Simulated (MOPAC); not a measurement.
# C4H4 (1-buten-3-yne): PM6-D3

We compute a geometry optimisation of C4H4 (1-buten-3-yne). 

The calculation is run with MOPAC 23.2.5.

2 further runs of the same task are left out: 2 set aside as unsound or not needed.

**What was measured.**

From NIST CCCBDB, for the gas: dipole moment 0.22 D.

How close the calculation comes is told below.

**1. The system as given**

C4H4 has 8 atoms, charge 0, and is taken as a singlet. SMILES: `C#CC=C`. All atoms were displaced at random from a relaxed shape. The run starts from this shape.

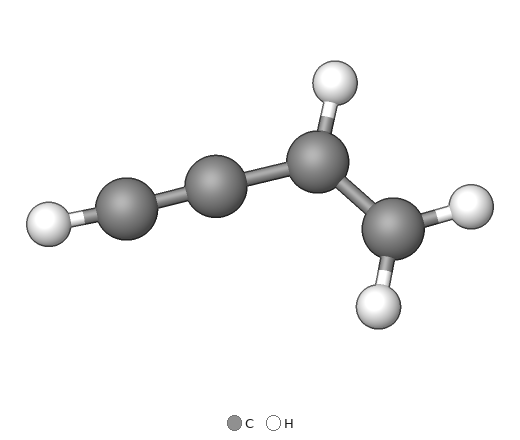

Viewed from a chosen angle; carbon grey, hydrogen white.

**2. A structure relaxation at PM6-D3**

File run.mop:

```
pm6-d3 disp precise gnorm=0.02 cycles=300 mullik aux(precision=9) threads=1
PM6-D3 optimise
C#CC=C
C     -1.092986 +1     1.554017 +1    -0.916173 +1
C     -0.328246 +1     0.836442 +1    -0.298856 +1
C      0.551433 +1     0.008940 +1     0.376838 +1
C      0.440639 +1    -1.323256 +1     0.415226 +1
H     -1.738718 +1     2.214114 +1    -1.410956 +1
H      1.374453 +1     0.498282 +1     0.894512 +1
H      1.138457 +1    -1.927724 +1     0.958773 +1
H     -0.373383 +1    -1.831313 +1    -0.066435 +1
```

The run is started by

```
$ mopac run.mop
```

run.out:

```text
MOPAC v23.2.5
PM6-D3 CALCULATION RESULTS
[...]
 *  GNORM      - EXIT WHEN GRADIENT NORM DROPS BELOW 0.020
[...]
           Empirical Formula: C4 H4  =     8 atoms
      MOLECULAR POINT GROUP   :   Cs
[...]
 CYCLE:     1 TIME:   0.000 TIME LEFT:  2.00D  GRAD.:    64.869 HEAT:  69.60015
[...]
 CYCLE:    28 TIME:   0.000 TIME LEFT:  2.00D  GRAD.:     0.017 HEAT:  68.41152
[...]
     SCF FIELD WAS ACHIEVED
[...]
     *    WARNING - An energy term is incorrect or missing!
     *    FINAL HEAT OF FORMATION     =     68.41153 KCAL/MOL
     *    SUM OF CONTRIBUTIONS TO HoF =     56.41152 KCAL/MOL
     *                     DIFFERENCE =     12.00000 KCAL/MOL
          TOTAL ENERGY            =       -541.99696 EV
          ELECTRONIC ENERGY       =      -1635.70782 EV
          CORE-CORE REPULSION     =       1093.71087 EV
          COSMO AREA              =        102.96 SQUARE ANGSTROMS
          COSMO VOLUME            =         84.93 CUBIC ANGSTROMS
          GRADIENT NORM           =          0.01703          =       0.00602 PER ATOM
          IONIZATION POTENTIAL    =         10.027733 EV
          HOMO LUMO ENERGIES (EV) =        -10.028  0.235
          NO. OF FILLED LEVELS    =         10
          MOLECULAR WEIGHT        =         52.0756         POINT GROUP:  Cs
[...]
                             CARTESIAN COORDINATES
   1    C       -1.095852168     1.570884011    -0.909439949
   2    C       -0.335827641     0.845472567    -0.316733537
   3    C        0.564028760     0.003729990     0.383305509
   4    C        0.438067111    -1.325421141     0.423403082
   5    H       -1.745713340     2.193077315    -1.416360720
   6    H        1.380537885     0.528377284     0.895499344
   7    H        1.125105575    -1.966562036     0.957689385
   8    H       -0.357657653    -1.865474463    -0.073016650
           Empirical Formula: C4 H4  =     8 atoms
      MOLECULAR POINT GROUP   :   Cs
[...]
              NET ATOMIC CHARGES AND DIPOLE CONTRIBUTIONS
  ATOM NO.   TYPE          CHARGE      No. of ELECS.   s-Pop       p-Pop
    1          C          -0.228425        4.2284     1.15103     3.07740
    2          C          -0.058584        4.0586     1.11345     2.94513
    3          C          -0.075296        4.0753     1.08452     2.99078
    4          C          -0.304852        4.3049     1.12148     3.18337
    5          H           0.197248        0.8028     0.80275
    6          H           0.157471        0.8425     0.84253
    7          H           0.153779        0.8462     0.84622
    8          H           0.158658        0.8413     0.84134
 DIPOLE           X         Y         Z       TOTAL
 POINT-CHG.     0.400    -0.419     0.316     0.660
 HYBRID        -0.088     0.052    -0.066     0.122
 SUM            0.312    -0.367     0.250     0.542
[...]
 * JOB ENDED NORMALLY *
[...]
```

It took 0.08 s on 1 thread of Arm Neoverse V1, shared host.

Step by step:

```
step  energy from the first frame kept (eV)  largest force (eV/Å)
   0                                 0.0000                2.2631
   2                                -0.0352                0.9453
   4                                -0.0413                1.0366
   6                                -0.0493                0.3030
   8                                -0.0511                0.0797
  10                                -0.0513                0.0202
  12                                -0.0514                0.0146
  14                                -0.0515                0.0116
  16                                -0.0515                0.0040
  18                                -0.0515                0.0016
  20                                -0.0515                0.0014
  22                                -0.0515                0.0017
  24                                -0.0515                0.0014
  26                                -0.0515                0.0009
  27                                -0.0515                0.0004
```

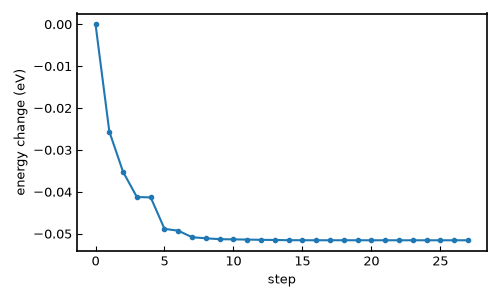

Energy along the run.

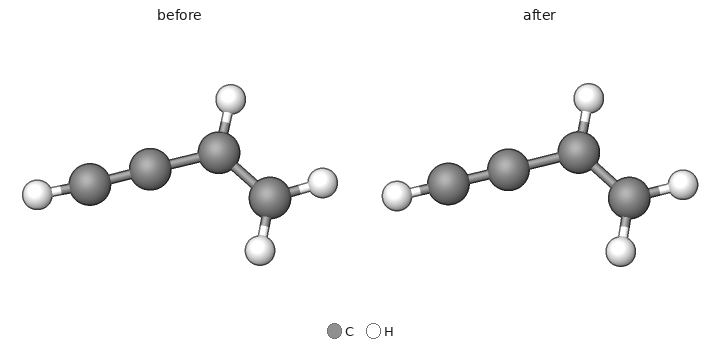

Before and after, at one scale.

After the run. Bond lengths: C1–C2 1.206 Å, C2–C3 1.417 Å, C3–C4 1.336 Å, C1–H5 1.033 Å, C3–H6 1.097 Å, C4–H7 1.081 Å, C4–H8 1.082 Å. Angles: C1–C2–C3 179.5°, C2–C3–C4 123.1°, C2–C1–H5 179.9°, C2–C3–H6 114.8°, C4–C3–H6 122.1°, C3–C4–H7 123.0°, C3–C4–H8 123.5°, H7–C4–H8 113.5°.

**3. Results**

Level: PM6-D3.

```
               quantity          value
total energy at the end   -19.91802 Eh
          dipole moment         0.54 D
            HOMO energy      -10.03 eV
            LUMO energy        0.23 eV
          HOMO–LUMO gap       10.26 eV
      dispersion energy   -2.93 kJ/mol
      heat of formation  68.4 kcal/mol
```

**Reading.** At the final geometry: Bond lengths: C1–C2 1.206 Å, C2–C3 1.417 Å, C3–C4 1.336 Å, C1–H5 1.033 Å, C3–H6 1.097 Å, C4–H7 1.081 Å, C4–H8 1.082 Å. Angles: C1–C2–C3 179.5°, C2–C3–C4 123.1°, C2–C1–H5 179.9°, C2–C3–H6 114.8°, C4–C3–H6 122.1°, C3–C4–H7 123.0°, C3–C4–H8 123.5°, H7–C4–H8 113.5°. The optimisation took 27 steps and changed the energy by -0.052 eV. Mulliken charges run from -0.40 on C4 to +0.25 on H5. Experiment gives 0.22 D for the dipole moment (NIST CCCBDB), so the computed value is 0.32 D (146 %) too high.
